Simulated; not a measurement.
# LaNiO₃: magnetic order against temperature

LaNiO₃ (space group R3̄c, No. 167); a = 5.454 Å and c = 13.106 Å. Classical Heisenberg spins (432 of them), simulated by Monte Carlo with exchange couplings computed with PBEsol with a Hubbard term (U − J = 6.0 eV on Ni, a chosen value on which the result depends).

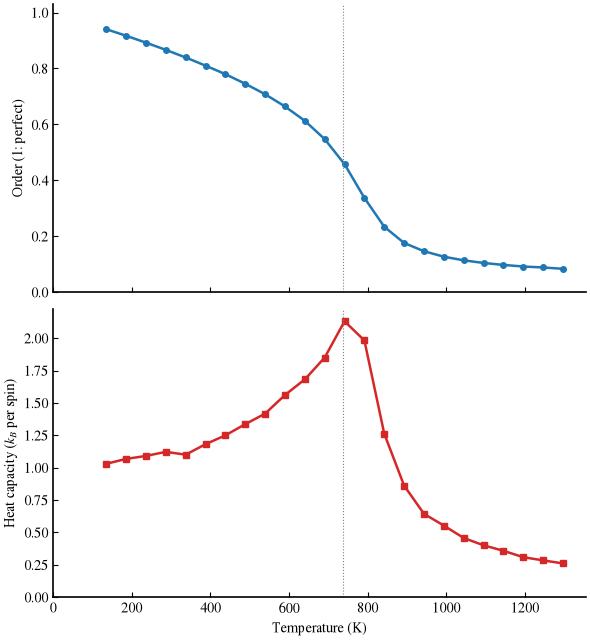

The heat capacity peaks near 738 K, where the ferromagnetic order breaks down; the grid of temperatures makes this uncertain by some 50 K. Mean-field theory with the same couplings puts the transition at 1134 K, about 50 % higher, because it leaves out the fluctuations of neighbouring spins. Couplings and temperature belong to the order that was computed; the real material may order differently. Above the peak a little order remains because the simulated piece of crystal is finite, and the scatter of the points is statistical. Towards low temperature the heat capacity tends to one k_B per spin, not to zero: the spins are classical vectors.

Run time: 12 min on 8 threads of Arm Neoverse V2, shared host (SCF, exchange couplings and bands, from a saved state, PBEsol+U, spin-polarised, LaNiO3, 10 atoms, k-mesh 8×8×8, cutoff 420 eV). The earlier runs whose files it reads are not counted.
